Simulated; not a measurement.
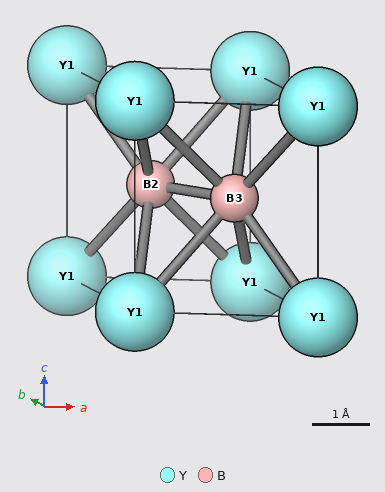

Figure 1. The structure (ball-and-stick view of the cell of the calculation, seen slightly off an axis; atoms are numbered from 1 in the order of the input). Near neighbours in the crystal (not all of them lie inside the picture): Y has 12 B at 2.71 Å; B has 3 B at 1.91 Å and 6 Y at 2.71 Å.

# Single-point calculation of YB$_{2}$

- system: YB$_{2}$ (P6/mmm, 3 atoms in the cell)
- method: DFT PBE, scalar-relativistic, plane waves, PAW, no spin polarisation

The structure derives from an entry of the Crystallography Open Database. It belongs to a series of runs on one base structure; here: structure reported for this formula (P6/mmm, No. 191). Figures and captions count atoms from 1; the log counts them from 0 in places.

Output:
```
Engine: dft, x86_64-unknown-linux-gnu
Pseudopotentials: kind: paw
Pseudopotential: Y, paw, valence charge 11, recommended cutoff 420 eV (normal), Y.paw
Pseudopotential: B, paw, valence charge 3, recommended cutoff 420 eV (normal), B.paw
Functional definition: PBE
  parameter kappa = 0.804
  parameter beta = 0.06672455060314922
  exchange = pbe_x(kappa = kappa, mu = beta*pi^2/3)
  correlation = pbe_c(beta = beta)
Crystal: 3 atoms, lattice volume = 36.369 Å³
Basis set: ecut = 420 eV, 721 PW (Γ), exchange–correlation on 48×48×54 points (8 copies of the dense FFT grid, shifted against one another)
Bands: 13, of which v1, the nominal top of the filled ones, is band 9 counted from 1 (8 counted from 0)
Symmetry: 24 space group operations
Space group: P6/mmm (ITA 191), of the structure as read, at distance tolerance 3.3e-5 Å
k-points: 28 of 216
Non-local potential: Y, projectors of the file, l = 0: 3, l = 1: 2, l = 2: 2, l = 3: 1
Non-local potential: B, projectors of the file, l = 0: 2, l = 1: 2, l = 2: 1
PAW form: soft (Blöchl's): semilocal exchange-correlation on the pseudo side does not see the compensation charge
PAW one-centre angular grid: Y, 590 points (default); XC on 64 Gauss nodes
PAW one-centre angular grid: B, 110 points (default); XC on 64 Gauss nodes
Initial density: superposition of atomic densities (neutral atoms: chi_scale 0, normalization atom), corrected by the library's trained network
Initial wavefunctions: pseudopotential atomic-orbital guess
Functional: x = pbe(κ = 0.804, μ = 0.2195149727645171), c = pbe(β = 0.06672455060314922)
SCF iter   1: F=—  HF=-4162.229507 eV  |F-HF|=—  |Δ(HF+E_count)|=         —  Δρ=1.02e-3  dr2=2.76e-4  ethr=1.77e-3  ⟨swp⟩=5.0  Hψ=1846  notcnv=0
preconditioner: auto → none  [metal: Δε(μ)=0.025 eV  Ē_g=15.562 eV  σ=0.100 eV  W_gap=0.14  n_scr=8 (ndim 8)  ℏωp=23.8 eV  f_vac=0.000  D(μ)=2.45/eV (n_scr^D=22)  sad-step TF]
SCF iter   2: F=—  HF=-4162.229895 eV  |F-HF|=—  |Δ(HF+E_count)|=   3.88e-4  Δρ=6.63e-4  dr2=1.41e-4  ethr=1.62e-6  ⟨swp⟩=2.1  Hψ=780  notcnv=0
SCF iter   3: F=—  HF=-4162.229939 eV  |F-HF|=—  |Δ(HF+E_count)|=   4.41e-5  Δρ=2.90e-4  dr2=4.07e-5  ethr=8.32e-7  ⟨swp⟩=2.0  Hψ=586  notcnv=0
SCF iter   4: F=—  HF=-4162.229934 eV  |F-HF|=—  |Δ(HF+E_count)|=   5.81e-6  Δρ=1.72e-4  dr2=1.15e-5  ethr=2.39e-7  ⟨swp⟩=1.7  Hψ=443  notcnv=0
SCF iter   5: F=—  HF=-4162.229930 eV  |F-HF|=—  |Δ(HF+E_count)|=   3.30e-6  Δρ=4.32e-5  dr2=6.96e-7  ethr=6.78e-8  ⟨swp⟩=2.0  Hψ=594  notcnv=0
SCF iter   6: F=-4162.229930 eV  HF=-4162.229930 eV  |F-HF|=2.89e-8  |Δ(HF+E_count)|=   2.05e-7  Δρ=1.14e-5  dr2=3.98e-8  ethr=5.88e-10  ⟨swp⟩=3.2  Hψ=1455  notcnv=0
SCF 1 converged in 6 iterations: F = -4162.229930 eV  dr2 = 3.98e-8
  greatest PAW one-centre occupation: 0.993 electrons in one spin orbital (limit 2), on the Y atom at site 0 (counted from 0), in its partial waves of l = 0
```

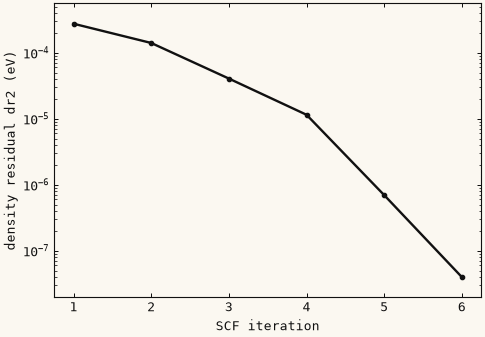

Figure 2. Convergence of the self-consistent field: density residual dr2 against the SCF iteration. The residual falls at every step.

```
SCF converged after 6 iterations
Free energy (F): -4162.229930 eV
Harris-Foulkes:  -4162.229930 eV  (|F-HF|=2.89e-8)
Internal energy: -4162.217690 eV  (E = F + TS)
E sigma→0 (E₀):  -4162.223810 eV
Entropy (-TS):   -0.012240 eV (-4.080 meV/atom)
Fermi energy:    11.891740 eV
--- Per-component energies (eV) ---
  E_band       = -40.361727
  E_kinetic    = 403.256902
  E_local      = -490.422581  (includes V_loc(G=0)·N_el)
  E_nonlocal   = 72.124508
  E_hartree    = 155.384933
  E_xc         = -239.094570
  E_vxc        = -277.489580  (∫ρ·V_xc dr)
  E_paw        = -2982.501703  (= ΣΔE_a)
  E_vpaw       = -58.596500  (= ΣTr[D̂ρ^β])
  E_aug_tail   = -0.000002  (compensation charges beyond the density's cutoff)
  E_ewald      = -1080.965176
  E_smearing   = -0.012240  (= −TS)
  E_closure    = 0.000000  (closes the sum)
  Σ components = -4162.229930   (vs F -4162.229930, Δ=0.00e0)
--- Forces (eV/Å), atoms counted from 1 ---
  atom   1  Y      0.00000000     0.00000000     0.00000000
  atom   2  B      0.00000000     0.00000000     0.00000000
  atom   3  B     -0.00000000    -0.00000000     0.00000000
  max |Σ_I F_I| component: 7.40e-17 eV/Å
--- Stress (GPa, compression-positive) ---
       -1.595671      -0.000000       0.000000
       -0.000000      -1.595671       0.000000
        0.000000       0.000000       1.576101
  P = ⅓ Tr σ = -0.5384 GPa (-5.384 kbar)
--- Band table (eV; the first three rows and the last of 28) ---
  k-point 0: bands = ["-29.1061", "-9.2410", "-8.7354", "-8.7354", "1.2970", "10.7486", "11.2421", "11.2421", "11.3818", "17.1328", "17.3737", "17.3737", "17.7548"]
  k-point 1: bands = ["-29.1028", "-9.3286", "-8.7306", "-8.7306", "1.6392", "9.2968", "11.4304", "11.4304", "12.7903", "16.1323", "16.1323", "16.7615", "16.7615"]
  k-point 2: bands = ["-29.0962", "-9.4963", "-8.7211", "-8.7211", "2.4460", "7.7296", "11.9171", "11.9171", "14.3685", "15.0241", "15.0241", "15.5813", "15.5813"]
  k-point 27: bands = ["-28.9487", "-9.4245", "-9.4245", "-9.2347", "5.0637", "5.0637", "8.6985", "11.1360", "11.1360", "17.9999", "19.3498", "19.3498", "19.7319"]
```

This output came from the following input.

Input file:
```yaml
crystal:
  lattice:
    - [3.3041995067, 0.0, 0.0]
    - [-1.6520997534, 2.861520712, 0.0]
    - [0.0, 0.0, 3.8465]
  atoms:
    - { symbol: "Y", position: [0.0, 0.0, 0.0] }
    - { symbol: B, position: [0.3333333333, 0.6666666667, 0.5] }
    - { symbol: B, position: [0.6666666667, 0.3333333333, 0.5] }
basis:
  ecutwfc: 420
kpoints:
  mp_grid: { grid: [6, 6, 6] }
hamiltonian:
  xc: pbe
scf:
  occupations: { method: gaussian, width: 0.1 }
  lower_state_search: "off"
output:
  forces: true
  stress: true
  eigenvalues: true
```

Command:
```bash
dft run input.yaml --threads 1 --pin off --max-ram 2560MiB --backend cpu --events-out ev --progress --plain --runs-dir out
```

Results in brief:

| quantity | value |
| --- | --- |
| outcome | converged |
| space group (tolerance 0.01 Å) | P6/mmm (191) |
| electrons treated | 17 |
| free energy | −4162.2299 eV |
| Fermi energy | 11.892 eV |
| gap on the k-point mesh | none (metallic) |
| pressure | −0.54 GPa |
| largest force (length of the vector) | under 0.001 eV/Å |
| hardware | 1 thread of Intel Xeon (Granite Rapids), 192 GiB of memory available, shared host |
| wall time | 0.61 s |
| peak memory | 0.34 GiB |
